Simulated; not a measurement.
**Geometry relaxation, with input and output: Si$_{16}$H$_{6}$NF$_{4}$ (part 1 of 6)**

System: Si$_{16}$H$_{6}$NF$_{4}$ (slab, 27 atoms in the cell).
Method: DFT PBE+D3(BJ), scalar-relativistic, plane waves, PAW, spin-polarised.

The structure derives from an entry of the Crystallography Open Database. The input holds or restrains some coordinates. Forces given for the steps count only the free coordinates. It belongs to a series of runs on one base structure; here: 1 NH2 a cell, anchor, over a top H site. Figures and captions count atoms from 1; the log counts them from 0 in places.

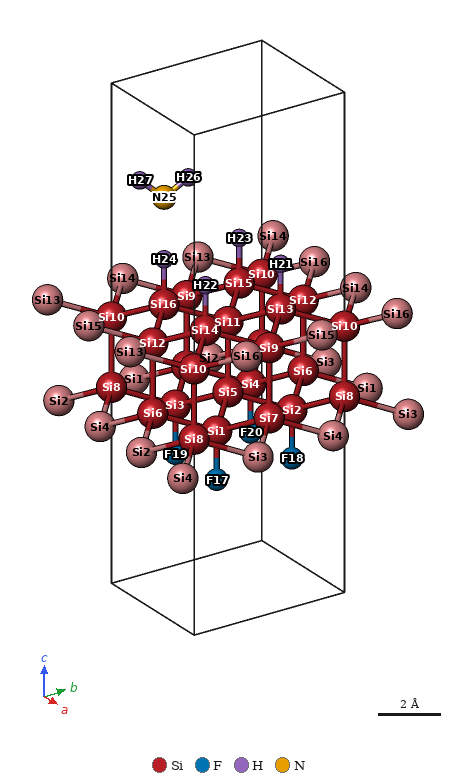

Fig. 1: The starting structure (ball-and-stick view of the cell of the calculation, with the vacuum cut short, seen slightly off an axis; neighbours outside the cell are drawn fainter; atoms are numbered from 1 in the order of the input). An atom can appear more than once, as a periodic image.

**The input**
```yaml
crystal:
  lattice:
    - [7.6671877233, 0.0, 0.0]
    - [-3.8335938617, 6.639979344, 0.0]
    - [0.0, 0.0, 25.5909966745]
  atoms:
    - { symbol: Si, position: [0.6666666667, 0.3333333333, 0.376089299] }
    - { symbol: Si, position: [0.6666666667, 0.8333333333, 0.376089299] }
    - { symbol: Si, position: [0.1666666667, 0.3333333333, 0.376089299] }
    - { symbol: Si, position: [0.1666666667, 0.8333333333, 0.376089299] }
    - { symbol: Si, position: [0.5, 0.5, 0.4066675949] }
    - { symbol: Si, position: [0.5, 0.0, 0.4066675949] }
    - { symbol: Si, position: [0.0, 0.5, 0.4066675949] }
    - { symbol: Si, position: [0.0, 0.0, 0.4066675949] }
    - { symbol: Si, position: [0.0, 0.5, 0.4982987959] }
    - { symbol: Si, position: [0.0, 0.0, 0.4982987959] }
    - { symbol: Si, position: [0.5, 0.5, 0.4982987959] }
    - { symbol: Si, position: [0.5, 0.0, 0.4982987959] }
    - { symbol: Si, position: [0.8333333333, 0.6666666667, 0.5281167005] }
    - { symbol: Si, position: [0.8333333333, 0.1666666667, 0.5281167005] }
    - { symbol: Si, position: [0.3333333333, 0.6666666667, 0.5281167005] }
    - { symbol: Si, position: [0.3333333333, 0.1666666667, 0.5281167005] }
    - { symbol: F, position: [0.6666666667, 0.3333333333, 0.3128217385] }
    - { symbol: F, position: [0.6666666667, 0.8333333333, 0.3128217385] }
    - { symbol: F, position: [0.1666666667, 0.3333333333, 0.3128217385] }
    - { symbol: F, position: [0.1666666667, 0.8333333333, 0.3128217385] }
    - { symbol: H, position: [0.8333333333, 0.6666666667, 0.5868572385] }
    - { symbol: H, position: [0.8333333333, 0.1666666667, 0.5868572385] }
    - { symbol: H, position: [0.3333333333, 0.6666666667, 0.5868572385] }
    - { symbol: H, position: [0.3333333333, 0.1666666667, 0.5868572385] }
    - { symbol: "N", position: [0.3333333333, 0.1666666667, 0.6677450611], spin: 1.0 }
    - { symbol: H, position: [0.4049214131, 0.2887426745, 0.6917320645] }
    - { symbol: H, position: [0.2617452535, 0.0445906588, 0.6917320645] }
basis:
  ecutwfc: 420
kpoints:
  mp_grid: { grid: [3, 3, 1] }
hamiltonian:
  xc: pbe
  dispersion: d3bj
scf:
  occupations: { method: gaussian, width: 0.05 }
output:
  forces: true
  eigenvalues: true
  populations: true
  write_density: true
  write_potential: true
  elf: true
  volumetric_format: npy
magnetization:
  spin_polarized: true
relax:
  adjacent_minimum: "off"
  f_tol: 0.04
  max_steps: 100
  constraints: [{ sites: [0, 1, 2, 3, 4, 5, 6, 7] }]
efield:
  axis: 3
  dipole_correction: true
  ramp_width: 0.04
```

Run on 4 threads of Intel Xeon (Sapphire Rapids), 32 GiB of memory available, shared host.

Run as:
```bash
dft run input.yaml --threads 4 --pin off --max-ram 10240MiB --backend cpu --events-out ev --progress --plain --runs-dir out
```

**Output**
```
Engine: dft, x86_64-unknown-linux-gnu
Pseudopotentials: kind: paw
Pseudopotential: Si, paw, valence charge 4, recommended cutoff 420 eV (normal), Si.paw
Pseudopotential: F, paw, valence charge 7, recommended cutoff 420 eV (normal), F.paw
Pseudopotential: H, paw, valence charge 1, recommended cutoff 420 eV (normal), H.paw
Pseudopotential: N, paw, valence charge 5, recommended cutoff 420 eV (normal), N.paw
Functional definition: PBE
  parameter kappa = 0.804
  parameter beta = 0.06672455060314922
  exchange = pbe_x(kappa = kappa, mu = beta*pi^2/3)
  correlation = pbe_c(beta = beta)
Crystal: 27 atoms, lattice volume = 1302.837 Å³
Basis set: ecut = 420 eV, 25399 PW (Γ), exchange–correlation on 108×108×360 points (8 copies of the dense FFT grid, shifted against one another)
Bands: 79, of which v1, the nominal top of the filled ones, is band 52 counted from 1 (51 counted from 0)
Symmetry: 1 space group operations
k-points: 5 of 9 (time reversal used)
Non-local potential: Si, projectors of the file, l = 0: 2, l = 1: 2, l = 2: 2
Non-local potential: F, projectors of the file, l = 0: 2, l = 1: 2, l = 2: 1
Non-local potential: H, projectors of the file, l = 0: 2, l = 1: 1
Non-local potential: N, projectors of the file, l = 0: 2, l = 1: 2, l = 2: 1
PAW form: soft (Blöchl's): semilocal exchange-correlation on the pseudo side does not see the compensation charge
PAW one-centre angular grid: Si, 110 points (default); XC on 64 Gauss nodes
PAW one-centre angular grid: F, 110 points (default); XC on 64 Gauss nodes
PAW one-centre angular grid: H, 110 points (default); XC on 64 Gauss nodes
PAW one-centre angular grid: N, 110 points (default); XC on 64 Gauss nodes
Starting moments: Σ|m| = 1 μB on 1 of 27 sites
Initial wavefunctions: pseudopotential atomic-orbital guess
Functional: x = pbe(κ = 0.804, μ = 0.2195149727645171), c = pbe(β = 0.06672455060314922)
SCF iter   1: F=—  HF=-13897.695374 eV  |F-HF|=—  |Δ(HF+E_count)|=         —  Δρ=2.73e-2 (↑2.07e-2 ↓2.73e-2)  dr2=3.61e1  dr2_m=4.49e-1  M=0.000 μB ∫|m|=0.201 μB  β_m=0.30  ethr=3.10e-3  p=0.000 e·Å  D=4.42e-7 V/Å  ΔV_dip=-0.00 eV  dr2_dipole=1.04e0  V_vac-E_F(+/−)=7.35/7.35 eV  ⟨swp⟩=8.6  Hψ=4430  notcnv=0  defer=36
efield: sawtooth ramp at fractional position 0.9823 (placed from the atoms, in the widest stretch of the axis that holds none; the zero of the levels goes with the place), width 0.0400; the density the first Hamiltonian is built on has a dipole p = 0.000 e·Å; the dipole correction subtracts the counter field D = 4.42e-7 V/Å, which shifts the + side's vacuum level by -0.00 eV against the − side's; the planar-averaged density in the ramp window peaks in size at 3.8e-7 e/Å³
preconditioner: auto → Resta (q_TF=auto, 1.787 Å⁻¹)  ε∞=2.1  [insulator: Δε(μ)=0.396 eV  Ē_g=9.549 eV  σ=0.050 eV  W_gap=0.58  n_scr=122 (ndim 8)  ℏωp=9.9 eV  f_vac=0.592  D(μ)=14.72/eV (n_scr^D=64)  ε∞_Penn≈2.1  vacuum switching on, ρ_ref=6.6e-3 e/Å³]
spin=Collinear: Resta preconditioning applied to the charge; magnetization (m = ρ↑ − ρ↓) channel mixes plain (no charge-response kernel on spin).
SCF iter   2: F=—  HF=-13894.571282 eV  |F-HF|=—  |Δ(HF+E_count)|=    3.12e0  Δρ=2.05e-2 (↑2.05e-2 ↓1.82e-2)  dr2=6.05e1  dr2_m=1.51e-1  M=0.618 μB ∫|m|=0.658 μB  β_m=0.30  ethr=3.10e-3  p=-0.667 e·Å  D=-9.27e-2 V/Å  ΔV_dip=2.37 eV  dr2_dipole=1.72e1  V_vac-E_F(+/−)=7.50/5.13 eV  ⟨swp⟩=3.2  Hψ=1657  notcnv=0  defer=228  κ⁻¹=1.0e0(r=1)
preconditioner: auto → LDOS  [metal: Δε(μ)=0.048 eV  Ē_g=9.276 eV  σ=0.050 eV  W_gap=0.49  n_scr=122 (ndim 8)  ℏωp=10.0 eV  f_vac=0.600  D(μ)=14.44/eV (n_scr^D=64)]
spin=Collinear: LDOS preconditioning applied to the charge; magnetization (m = ρ↑ − ρ↓) channel mixes plain (no charge-response kernel on spin).
SCF iter   3: F=—  HF=-13891.585660 eV  |F-HF|=—  |Δ(HF+E_count)|=    2.99e0  Δρ=1.24e-2 (↑1.10e-2 ↓1.24e-2)  dr2=6.97e0  dr2_m=1.45e-1  M=0.556 μB ∫|m|=0.624 μB  β_m=0.30  ethr=3.10e-3  p=-0.059 e·Å  D=-8.16e-3 V/Å  ΔV_dip=0.21 eV  dr2_dipole=3.60e-3  V_vac-E_F(+/−)=7.09/6.88 eV  ⟨swp⟩=2.4  Hψ=1456  notcnv=0  defer=207  κ⁻¹=7.7e-3(r=2)
SCF iter   4: F=—  HF=-13890.304084 eV  |F-HF|=—  |Δ(HF+E_count)|=    1.28e0  Δρ=8.84e-3 (↑4.47e-3 ↓8.84e-3)  dr2=1.61e0  dr2_m=3.04e-1  M=1.000 μB ∫|m|=1.056 μB  β_m=1.00  ethr=3.10e-3  p=0.113 e·Å  D=1.57e-2 V/Å  ΔV_dip=-0.40 eV  dr2_dipole=2.64e-1  V_vac-E_F(+/−)=5.77/6.17 eV  ⟨swp⟩=2.8  Hψ=1444  notcnv=0  defer=224  κ⁻¹=1.7e-3(r=3)
SCF iter   5: F=—  HF=-13890.399705 eV  |F-HF|=—  |Δ(HF+E_count)|=   9.56e-2  Δρ=3.01e-3 (↑2.07e-3 ↓3.01e-3)  dr2=1.01e0  dr2_m=5.57e-3  M=1.000 μB ∫|m|=1.079 μB  β_m=1.00  ethr=1.56e-3  p=0.213 e·Å  D=2.96e-2 V/Å  ΔV_dip=-0.76 eV  dr2_dipole=4.01e-1  V_vac-E_F(+/−)=4.96/5.72 eV  ⟨swp⟩=2.5  Hψ=1228  notcnv=0  defer=224  κ⁻¹=1.7e-3(r=4)
SCF iter   6: F=—  HF=-13890.300300 eV  |F-HF|=—  |Δ(HF+E_count)|=   9.94e-2  Δρ=1.79e-3 (↑1.63e-3 ↓1.79e-3)  dr2=5.03e-1  dr2_m=2.17e-4  M=1.000 μB ∫|m|=1.080 μB  β_m=1.20  ethr=9.85e-4  p=0.441 e·Å  D=6.12e-2 V/Å  ΔV_dip=-1.57 eV  dr2_dipole=1.42e-1  V_vac-E_F(+/−)=4.47/6.04 eV  ⟨swp⟩=1.6  Hψ=872  notcnv=0  defer=224
Mixer restart at iter 6: flushing history
spin-set hold released at iteration 6 (site moments contracting): the magnetisation degrees of freedom join the quasi-Newton model from the next iteration; the mixer history was flushed
SCF iter   7: F=—  HF=-13890.651265 eV  |F-HF|=—  |Δ(HF+E_count)|=   3.51e-1  Δρ=1.43e-2 (↑2.02e-3 ↓1.43e-2)  dr2=1.23e1  dr2_m=6.20e-1  M=0.000 μB ∫|m|=0.288 μB  β_m=0.12  ethr=4.88e-4  p=0.869 e·Å  D=1.21e-1 V/Å  ΔV_dip=-3.09 eV  dr2_dipole=3.68e0  V_vac-E_F(+/−)=4.04/7.13 eV  ⟨swp⟩=3.9  Hψ=1234  notcnv=0  defer=225  recentre
density mixer auto → msr1: a metal under ldos (density of states about μ 0.28 of a free-electron gas's, 122 screened modes)
SCF iter   8: F=—  HF=-13890.270773 eV  |F-HF|=—  |Δ(HF+E_count)|=   3.80e-1  Δρ=1.71e-3 (↑1.32e-3 ↓1.71e-3)  dr2=3.73e-1  dr2_m=7.02e-4  M=1.000 μB ∫|m|=1.077 μB  β_m=0.07  ethr=4.88e-4  p=0.503 e·Å  D=6.98e-2 V/Å  ΔV_dip=-1.79 eV  dr2_dipole=9.35e-2  V_vac-E_F(+/−)=4.40/6.19 eV  ⟨swp⟩=3.0  Hψ=1422  notcnv=0  defer=225
SCF iter   9: F=—  HF=-13890.241700 eV  |F-HF|=—  |Δ(HF+E_count)|=   2.91e-2  Δρ=1.48e-3 (↑1.19e-3 ↓1.48e-3)  dr2=3.13e-1  dr2_m=4.32e-4  M=1.000 μB ∫|m|=1.078 μB  β_m=0.09  ethr=3.62e-4  p=0.530 e·Å  D=7.36e-2 V/Å  ΔV_dip=-1.88 eV  dr2_dipole=9.28e-2  V_vac-E_F(+/−)=4.36/6.24 eV  ⟨swp⟩=1.2  Hψ=912  notcnv=0  defer=224
SCF iter  10: F=—  HF=-13890.189361 eV  |F-HF|=—  |Δ(HF+E_count)|=   5.23e-2  Δρ=9.44e-4 (↑9.16e-4 ↓9.44e-4)  dr2=1.28e-1  dr2_m=7.98e-5  M=0.986 μB ∫|m|=1.064 μB  β_m=0.07  ethr=3.04e-4  p=0.640 e·Å  D=8.88e-2 V/Å  ΔV_dip=-2.27 eV  dr2_dipole=3.41e-2  V_vac-E_F(+/−)=4.21/6.48 eV  ⟨swp⟩=2.0  Hψ=638  notcnv=0  defer=224
SCF iter  11: F=—  HF=-13890.306736 eV  |F-HF|=—  |Δ(HF+E_count)|=   1.17e-1  Δρ=6.51e-3 (↑9.62e-4 ↓6.51e-3)  dr2=1.73e0  dr2_m=1.42e-1  M=0.541 μB ∫|m|=0.649 μB  β_m=0.08  ethr=1.25e-4  p=0.761 e·Å  D=1.06e-1 V/Å  ΔV_dip=-2.71 eV  dr2_dipole=4.13e-1  V_vac-E_F(+/−)=4.18/6.88 eV  ⟨swp⟩=2.0  Hψ=1130  notcnv=0  defer=224  recentre
SCF iter  12: F=—  HF=-13890.404640 eV  |F-HF|=—  |Δ(HF+E_count)|=   9.79e-2  Δρ=1.32e-2 (↑1.25e-3 ↓1.32e-2)  dr2=8.16e0  dr2_m=5.30e-1  M=0.070 μB ∫|m|=0.317 μB  β_m=0.11  ethr=1.25e-4  p=0.814 e·Å  D=1.13e-1 V/Å  ΔV_dip=-2.89 eV  dr2_dipole=2.11e0  V_vac-E_F(+/−)=4.11/7.01 eV  ⟨swp⟩=1.6  Hψ=658  notcnv=0  defer=224
SCF iter  13: F=—  HF=-13890.255649 eV  |F-HF|=—  |Δ(HF+E_count)|=   1.49e-1  Δρ=2.08e-3 (↑4.21e-4 ↓2.08e-3)  dr2=2.90e-1  dr2_m=9.40e-3  M=1.000 μB ∫|m|=1.067 μB  β_m=0.12  ethr=1.25e-4  p=0.627 e·Å  D=8.71e-2 V/Å  ΔV_dip=-2.23 eV  dr2_dipole=5.96e-2  V_vac-E_F(+/−)=4.25/6.48 eV  ⟨swp⟩=2.8  Hψ=1117  notcnv=0  defer=224
SCF iter  14: F=—  HF=-13890.260450 eV  |F-HF|=—  |Δ(HF+E_count)|=   4.80e-3  Δρ=4.91e-3 (↑4.55e-4 ↓4.91e-3)  dr2=1.12e0  dr2_m=7.11e-2  M=0.556 μB ∫|m|=0.647 μB  β_m=0.13  ethr=1.25e-4  p=0.714 e·Å  D=9.91e-2 V/Å  ΔV_dip=-2.54 eV  dr2_dipole=2.80e-1  V_vac-E_F(+/−)=4.18/6.72 eV  ⟨swp⟩=2.0  Hψ=1161  notcnv=0  defer=224  recentre
SCF iter  15: F=—  HF=-13890.284068 eV  |F-HF|=—  |Δ(HF+E_count)|=   2.36e-2  Δρ=5.04e-3 (↑4.70e-4 ↓5.04e-3)  dr2=1.19e0  dr2_m=7.37e-2  M=0.556 μB ∫|m|=0.646 μB  β_m=0.09  ethr=1.25e-4  p=0.729 e·Å  D=1.01e-1 V/Å  ΔV_dip=-2.59 eV  dr2_dipole=2.94e-1  V_vac-E_F(+/−)=4.19/6.78 eV  ⟨swp⟩=1.0  Hψ=566  notcnv=0  defer=224
SCF iter  16: F=—  HF=-13890.244760 eV  |F-HF|=—  |Δ(HF+E_count)|=   3.93e-2  Δρ=2.18e-3 (↑2.53e-4 ↓2.18e-3)  dr2=2.66e-1  dr2_m=1.30e-2  M=0.999 μB ∫|m|=1.064 μB  β_m=0.15  ethr=1.25e-4  p=0.629 e·Å  D=8.74e-2 V/Å  ΔV_dip=-2.24 eV  dr2_dipole=6.47e-2  V_vac-E_F(+/−)=4.26/6.49 eV  ⟨swp⟩=2.0  Hψ=955  notcnv=0  defer=224
SCF iter  17: F=—  HF=-13890.225449 eV  |F-HF|=—  |Δ(HF+E_count)|=   1.93e-2  Δρ=1.04e-4 (↑9.19e-5 ↓1.04e-4)  dr2=9.14e-4  dr2_m=1.43e-5  M=0.867 μB ∫|m|=0.937 μB  β_m=0.31  ethr=1.25e-4  p=0.667 e·Å  D=9.27e-2 V/Å  ΔV_dip=-2.37 eV  dr2_dipole=1.38e-4  V_vac-E_F(+/−)=4.21/6.58 eV  ⟨swp⟩=1.0  Hψ=910  notcnv=0  defer=224
SCF iter  18: F=—  HF=-13890.225842 eV  |F-HF|=—  |Δ(HF+E_count)|=   3.93e-4  Δρ=6.17e-4 (↑7.68e-5 ↓6.17e-4)  dr2=1.63e-2  dr2_m=1.09e-3  M=0.823 μB ∫|m|=0.895 μB  β_m=0.31  ethr=8.87e-7  p=0.670 e·Å  D=9.31e-2 V/Å  ΔV_dip=-2.38 eV  dr2_dipole=3.90e-3  V_vac-E_F(+/−)=4.20/6.58 eV  ⟨swp⟩=2.2  Hψ=798  notcnv=0  defer=224
SCF iter  19: F=—  HF=-13890.226189 eV  |F-HF|=—  |Δ(HF+E_count)|=   3.47e-4  Δρ=6.69e-4 (↑6.87e-5 ↓6.69e-4)  dr2=2.25e-2  dr2_m=1.34e-3  M=0.905 μB ∫|m|=0.972 μB  β_m=0.45  ethr=8.87e-7  p=0.662 e·Å  D=9.19e-2 V/Å  ΔV_dip=-2.35 eV  dr2_dipole=5.52e-3  V_vac-E_F(+/−)=4.21/6.56 eV  ⟨swp⟩=2.0  Hψ=1030  notcnv=0  defer=224
SCF iter  20: F=—  HF=-13890.225783 eV  |F-HF|=—  |Δ(HF+E_count)|=   4.06e-4  Δρ=8.99e-5 (↑1.58e-5 ↓8.99e-5)  dr2=2.96e-4  dr2_m=2.21e-5  M=0.856 μB ∫|m|=0.925 μB  β_m=0.44  ethr=8.87e-7  p=0.667 e·Å  D=9.26e-2 V/Å  ΔV_dip=-2.37 eV  dr2_dipole=6.56e-5  V_vac-E_F(+/−)=4.21/6.57 eV  ⟨swp⟩=2.0  Hψ=610  notcnv=0  defer=224
SCF iter  21: F=—  HF=-13890.225792 eV  |F-HF|=—  |Δ(HF+E_count)|=   9.19e-6  Δρ=3.11e-5 (↑8.09e-6 ↓3.11e-5)  dr2=3.30e-5  dr2_m=2.48e-6  M=0.859 μB ∫|m|=0.928 μB  β_m=0.60  ethr=3.88e-8  p=0.666 e·Å  D=9.25e-2 V/Å  ΔV_dip=-2.37 eV  dr2_dipole=6.39e-6  V_vac-E_F(+/−)=4.21/6.57 eV  ⟨swp⟩=25.1  Hψ=9377  notcnv=0
SCF iter  22: F=-13890.225791 eV  HF=-13890.225800 eV  |F-HF|=8.98e-6  |Δ(HF+E_count)|=   7.52e-6  Δρ=1.24e-5 (↑3.11e-6 ↓1.24e-5)  dr2=1.02e-5  dr2_m=4.78e-7  M=0.862 μB ∫|m|=0.930 μB  ethr=3.21e-8  p=0.665 e·Å  D=9.24e-2 V/Å  ΔV_dip=-2.37 eV  dr2_dipole=2.43e-6  V_vac-E_F(+/−)=4.21/6.57 eV  ⟨swp⟩=16.2  Hψ=6203  notcnv=0
The SCF converged. Along the directions that its mixing steps explored, a Ritz value of the dielectric operator 1 − χ₀K read negative at each of the last 4 readings (its real part and the size of its imaginary part sum to between -79 and -43).
SCF 1 converged in 22 iterations: F = -13890.225791 eV  dr2 = 1.02e-5
  greatest PAW one-centre occupation: 0.933 electrons in one spin orbital (limit 2), on the F atom at site 18 (counted from 0), in its partial waves of l = 0
relax step   1: F+E_penalty+E_count = -13890.22579085 eV  Δ(F+E_penalty+E_count) = +0.000e0 eV  max|allowed force component| = 6.104e-1 eV/Å  Δτ_max = 0.0000 Å  (22 SCF iters, dr2 threshold 4.00e-5 eV, accepted)
Initial density: handed on by an earlier stage of this run
Starting moments: Σ|m| = 1 μB on 1 of 27 sites; this step starts from the density that it was given
Initial wavefunctions: those handed on with the density
iter 1 solved again at ethr=1.23e-3 eV; its pass at ethr=3.10e-3 eV (dr2=1.27e0 eV) is discarded
```

Run time: the PBE+D3(BJ) relaxation behind this (27 atoms in its input) needed 19 min on 4 threads of Intel Xeon Platinum 8488C (Sapphire Rapids). The machine was shared, so the time is rough. The program was a development build.
